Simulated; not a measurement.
## Rh: single-point calculation

- system: Rh (1 atom in the cell)
- method: DFT, PBE, paw_fr, spin-orbit coupling

The structure derives from an entry of the Crystallography Open Database.

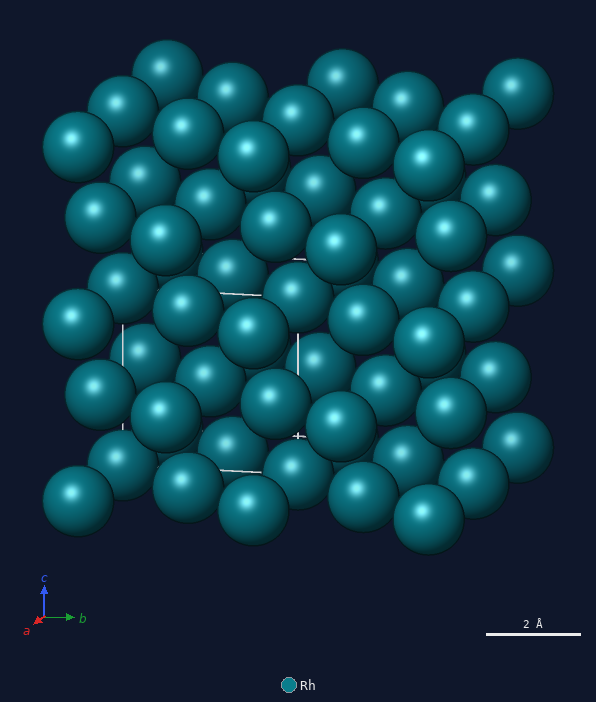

Fig. 1: The structure as given in the input (spheres-only view of the cell 4 times as large as that of the calculation, set on its symmetry axes, repeated 2 × 2 × 2, seen slightly off an axis).

The input
```yaml
crystal:
  lattice:
    - [0.0, 1.930245954, 1.930245954]
    - [1.930245954, 0.0, 1.930245954]
    - [1.930245954, 1.930245954, 0.0]
  atoms:
    - { symbol: Rh, position: [0.0, 0.0, 0.0] }
basis:
  ecutwfc: 420
kpoints:
  mp_grid: { grid: [20, 20, 20] }
hamiltonian:
  xc: pbe
  pseudopotentials: { kind: paw_fr }
scf:
  occupations: { method: fermi_dirac, width: 0.15 }
output:
  forces: true
  eigenvalues: true
  stress: true
magnetization:
  noncollinear: true
  spin_orbit: true
```

Launched with:
```bash
dft run input.yaml --threads 1 --pin off --max-ram 3072MiB --backend cpu --events-out ev --progress --plain --runs-dir out
```

What the program printed
```
Engine: dft, x86_64-unknown-linux-gnu
Pseudopotentials: kind: paw_fr
Pseudopotential: Rh, paw_fr, valence charge 17, recommended cutoff 420 eV (normal), Rh.paw#standard-fr
Functional definition: PBE
  parameter kappa = 0.804
  parameter beta = 0.06672455060314922
  exchange = pbe_x(kappa = kappa, mu = beta*pi^2/3)
  correlation = pbe_c(beta = beta)
non-collinear run that drives no moment, with spin-orbit: no starting moment large enough to seed its density (crystal.atoms[].spin), no starting occupations that ask for one, no magnetisation constraint and no magnetic field, so the semilocal B_xc is pinned to zero
Crystal: 1 atoms, lattice volume = 14.384 Å³
Basis set: ecut = 420 eV, 283 PW (Γ), exchange–correlation on 40×40×40 points (8 copies of the dense FFT grid, shifted against one another)
Bands: 26, of which v1, the nominal top of the filled ones, is band 17 counted from 1 (16 counted from 0)
Symmetry: 48 space group operations + 48 with time reversal
Magnetic group: BNS 225.117 (UNI 1619), of the structure as read, at distance tolerance 2.4e-5 Å
k-points: 256 of 8000
Projection manifold: j_resolved (fully-relativistic pseudo-atomic orbitals)
Non-local potential: Rh, projectors of the file, l = 0: 3, l = 1: 4, l = 2: 4, l = 3: 2
PAW form: soft (Blöchl's): semilocal exchange-correlation on the pseudo side does not see the compensation charge
PAW one-centre angular grid: Rh, 590 points (default); XC on 96 Gauss nodes
Initial density: superposition of atomic densities (chi_scale 0.1, normalization cell)
Initial wavefunctions: pseudopotential atomic-orbital guess
Functional: x = pbe(κ = 0.804, μ = 0.2195149727645171), c = pbe(β = 0.06672455060314922)
SCF iter   1: F=—  HF=-6405.237471 eV  |F-HF|=—  |Δ(HF+E_count)|=         —  Δρ=1.13e-1  dr2=1.71e0  dr2_m=0.00e0 (ungated)  ethr=3.10e-3  |M|=0.00e0 ∫|m|=0.00e0 μB  |m|>n=0.0e0 m-floor=0.0e0 τ_xc=0.0e0  β_m=0.30  ⟨swp⟩=6.4  Hψ=16392  notcnv=0  defer=186
preconditioner: auto → none  [metal: Δε(μ)=0.004 eV  Ē_g=13.263 eV  σ=0.150 eV  W_gap=0.01  n_scr=0 (ndim 8)  ℏωp=29.4 eV  f_vac=0.000  D(μ)=1.29/eV (n_scr^D=14)]
SCF iter   2: F=—  HF=-6404.777769 eV  |F-HF|=—  |Δ(HF+E_count)|=   4.60e-1  Δρ=3.68e-2  dr2=1.20e-1  dr2_m=0.00e0 (ungated)  ethr=3.10e-3  |M|=0.00e0 ∫|m|=0.00e0 μB  |m|>n=0.0e0 m-floor=0.0e0 τ_xc=0.0e0  β_m=0.35  ⟨swp⟩=2.6  Hψ=6860  notcnv=0  defer=584
SCF iter   3: F=—  HF=-6404.751463 eV  |F-HF|=—  |Δ(HF+E_count)|=   2.63e-2  Δρ=1.77e-2  dr2=1.16e-2  dr2_m=0.00e0 (ungated)  ethr=7.04e-4  |M|=0.00e0 ∫|m|=0.00e0 μB  |m|>n=0.0e0 m-floor=0.0e0 τ_xc=0.0e0  β_m=0.62  ⟨swp⟩=2.2  Hψ=4927  notcnv=0  defer=584
SCF iter   4: F=—  HF=-6404.749152 eV  |F-HF|=—  |Δ(HF+E_count)|=   2.31e-3  Δρ=1.11e-3  dr2=1.33e-4  dr2_m=0.00e0 (ungated)  ethr=6.81e-5  |M|=0.00e0 ∫|m|=0.00e0 μB  |m|>n=0.0e0 m-floor=0.0e0 τ_xc=0.0e0  β_m=0.81  ⟨swp⟩=2.0  Hψ=4305  notcnv=0  defer=584
SCF iter   5: F=—  HF=-6404.749124 eV  |F-HF|=—  |Δ(HF+E_count)|=   2.84e-5  Δρ=1.27e-4  dr2=9.40e-7  dr2_m=0.00e0 (ungated)  ethr=7.82e-7  |M|=0.00e0 ∫|m|=0.00e0 μB  |m|>n=0.0e0 m-floor=0.0e0 τ_xc=0.0e0  β_m=0.87  ⟨swp⟩=2.4  Hψ=4762  notcnv=0  defer=584
SCF iter   6: F=—  HF=-6404.749123 eV  |F-HF|=—  |Δ(HF+E_count)|=   9.41e-7  Δρ=9.49e-6  dr2=4.29e-9  dr2_m=0.00e0 (ungated)  ethr=5.88e-10  |M|=0.00e0 ∫|m|=0.00e0 μB  |m|>n=0.0e0 m-floor=0.0e0 τ_xc=0.0e0  β_m=0.90  ⟨swp⟩=8.9  Hψ=16167  notcnv=0
SCF iter   7: F=-6404.749123 eV  HF=-6404.749123 eV  |F-HF|=1.08e-10  |Δ(HF+E_count)|=   1.62e-9  Δρ=1.17e-6  dr2=1.53e-10  dr2_m=0.00e0 (ungated)  ethr=2.52e-11  |M|=0.00e0 ∫|m|=0.00e0 μB  |m|>n=0.0e0 m-floor=0.0e0 τ_xc=0.0e0  ⟨swp⟩=1.0  Hψ=9592  notcnv=0
SCF 1 converged in 7 iterations: F = -6404.749123 eV  dr2 = 1.53e-10
  greatest PAW one-centre occupation: 1.000 electrons in one spin orbital (limit 2), on the Rh atom at site 0 (counted from 0), in its partial waves of l = 0
```

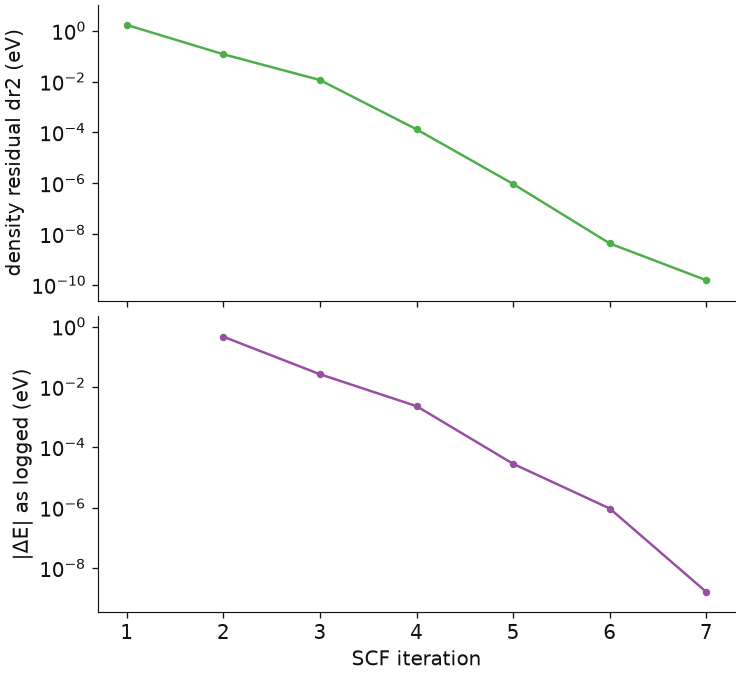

Fig. 2: Convergence of the self-consistent field: density residual dr2 and size of the energy change against the SCF iteration. The residual falls at every step.

```
SCF converged after 7 iterations
Magnetization: |M| = 0.0000 μB,  M = (+0.0000, +0.0000, +0.0000) μB
Absolute magnetization: 0.0000 μB (∫|m|)
  site 0: m = (+0.0000, +0.0000, +0.0000) μB, |m| = 0.0000 μB  (R = 1.13 Å)
Free energy (F): -6404.749123 eV
Harris-Foulkes:  -6404.749123 eV  (|F-HF|=1.08e-10)
Internal energy: -6404.638897 eV  (E = F + TS)
E sigma→0 (E₀):  -6404.694010 eV
Entropy (-TS):   -0.110226 eV (-110.226 meV/atom)
Fermi energy:    21.124177 eV
--- Per-component energies (eV) ---
  E_band       = -104.163222
  E_kinetic    = 572.055244
  E_local      = -1618.075482  (includes V_loc(G=0)·N_el)
  E_nonlocal   = 353.753502
  E_hartree    = 568.382900
  E_xc         = -221.443684
  E_vxc        = -277.949782  (∫ρ·V_xc dr)
  E_paw        = -3588.138526  (= ΣΔE_a)
  E_vpaw       = -270.712783  (= ΣTr[D̂ρ^β])
  E_aug_tail   = 0.000864  (compensation charges beyond the density's cutoff)
  E_ewald      = -2471.173715
  E_smearing   = -0.110226  (= −TS)
  E_closure    = 0.000000  (closes the sum)
  Σ components = -6404.749123   (vs F -6404.749123, Δ=0.00e0)
--- Forces (eV/Å), atoms counted from 1 ---
  atom   1  Rh    -0.00000000    -0.00000000     0.00000000
  max |Σ_I F_I| component: 1.74e-29 eV/Å
--- Stress (GPa, compression-positive) ---
       -4.530290       0.000000       0.000000
       -0.000000      -4.530290      -0.000000
       -0.000000      -0.000000      -4.530290
  P = ⅓ Tr σ = -4.5303 GPa (-45.303 kbar)
--- Band table (eV; the first three rows and the last of 256) ---
  k-point 0: bands = ["-57.5858", "-57.5858", "-27.8614", "-27.8614", "-23.8848", "-23.8848", "-23.8848", "-23.8848", "13.4936", "13.4936", "18.1662", "18.1662", "18.1662", "18.1662", "18.4223", "18.4223", "20.2286", "20.2286", "20.2286", "20.2286", "36.9643", "36.9643", "41.9434", "41.9434", "42.1102", "42.1102"]
  k-point 1: bands = ["-57.5836", "-57.5836", "-27.8670", "-27.8670", "-23.8971", "-23.8971", "-23.8871", "-23.8871", "13.5904", "13.5904", "18.1494", "18.1494", "18.1988", "18.1988", "18.4393", "18.4393", "20.2029", "20.2029", "20.2137", "20.2137", "37.0974", "37.0974", "41.5033", "41.5033", "42.1440", "42.1440"]
  k-point 2: bands = ["-57.5770", "-57.5770", "-27.8833", "-27.8833", "-23.9325", "-23.9325", "-23.8939", "-23.8939", "13.8716", "13.8716", "18.0728", "18.0728", "18.2847", "18.2847", "18.5219", "18.5219", "20.1392", "20.1392", "20.1832", "20.1832", "37.4587", "37.4587", "40.3119", "40.3119", "42.5352", "42.5352"]
  k-point 255: bands = ["-57.4623", "-57.4623", "-28.1600", "-28.1600", "-24.3334", "-24.3334", "-24.2045", "-24.2045", "16.4423", "16.4423", "17.5401", "17.5401", "17.6042", "17.6042", "20.0353", "20.0353", "22.0598", "22.0598", "30.2252", "30.2252", "30.6041", "30.6041", "31.9443", "31.9443", "33.3625", "33.3625"]
```

Key numbers

| quantity | value |
| --- | --- |
| outcome | converged |
| space group (tolerance 0.01 Å) | Fm-3m (225) |
| electrons treated | 17 |
| free energy | −6404.7491 eV |
| Fermi energy | 21.124 eV |
| gap on the k-point mesh | none (metallic) |
| net moment of the cell | 0.00 μB |
| integrated absolute moment | 0.00 μB |
| pressure | −4.53 GPa |
| largest force (length of the vector) | under 0.001 eV/Å |
| hardware | 1 thread of Intel Xeon (Granite Rapids), 32 GiB of memory available, shared host |
| wall time | 6.4 s |
| peak memory | 0.46 GiB |

Remarks

Settings chosen away from the usual ones: hamiltonian.pseudopotentials set to {"kind": "paw_fr"}; magnetization set to {"noncollinear": true, "spin_orbit": true}. Results for this metal are sensitive to the k-point mesh.
